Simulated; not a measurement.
# Fe₂As: which moments are parallel?

Fe₂As (space group P4/nmm, No. 129). Collinear spins, PBEsol. Red arrows stand for moments up, blue ones for moments down; the arrows' direction in space is only a way to draw them. Other atoms are drawn small. Thin lines mark a cell that repeats in the calculation.

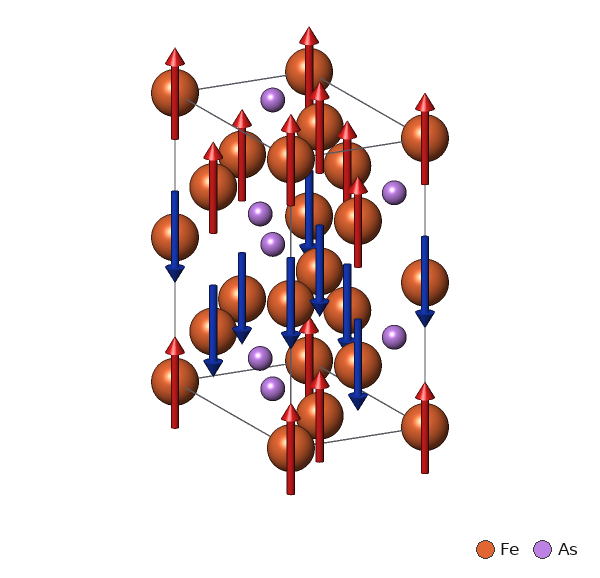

The Fe atoms carry 1.27 to 2.26 μB each, as the program attributes them to the atoms. Counted once each, as many moments point up as down, so the order is antiferromagnetic; the picture shows some atoms more than once. One run doesn't tell whether another order has a lower energy.

Run time: 2.1 min on 4 threads of Arm Neoverse V1, shared host (SCF, PBEsol, spin-polarised, Fe2As, 12 atoms, k-mesh 12×6×8, cutoff 420 eV).
